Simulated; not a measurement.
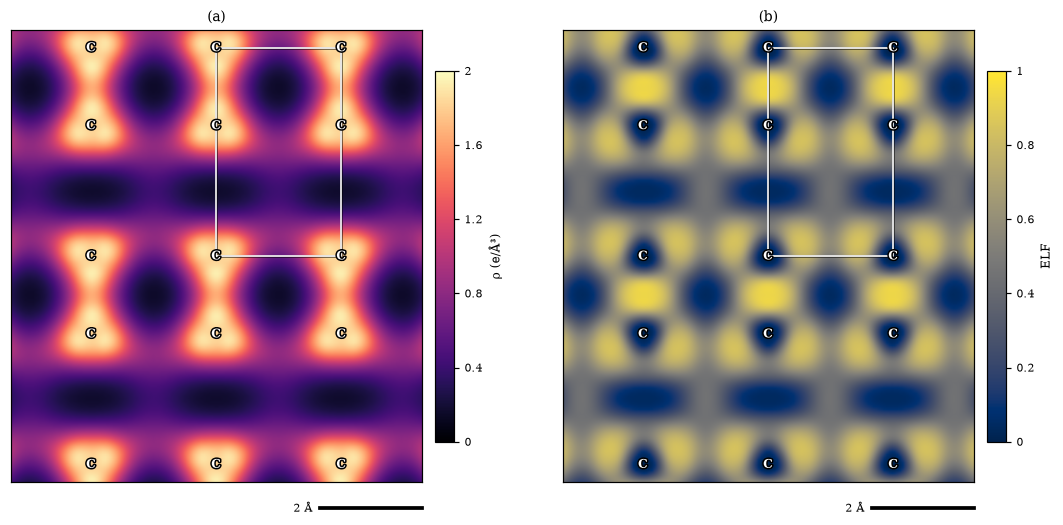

Figure 1: C. (a) valence electron density; (b) electron localisation function on the (010) plane of the conventional cell.

Space group P6₃/mmc; computed pressure about 30 GPa in this cell.

Method: Kohn-Sham DFT of a periodic cell, PBE, built-in PAW.

Question: Describe what can be read from this map.

Answer:
- The plane passes through C nuclei.
- Atoms just off the plane (C, 0.7 Å away) can leave unmarked features too.
- C–C (1.53 Å): ρ at the midpoint is about 1.7 e/Å³; the ELF peaks at about 0.95 between the atoms; a shared electron pair.
- Between the atoms the lowest density in this plane is 0.16 e/Å³.

Question: Metal or insulator at this level of theory?

Answer: It is gapped, with a Kohn–Sham gap of 3.1 eV on the k-point mesh (the band edges may lie off the mesh, which would make the gap smaller).

Cost: the PBE cell relaxation behind this (4 atoms in its input) took 4.9 s of wall time on 2 threads of Arm Neoverse V2, with a peak memory of 0.29 GiB. The host was shared with other jobs. The program was a development build.
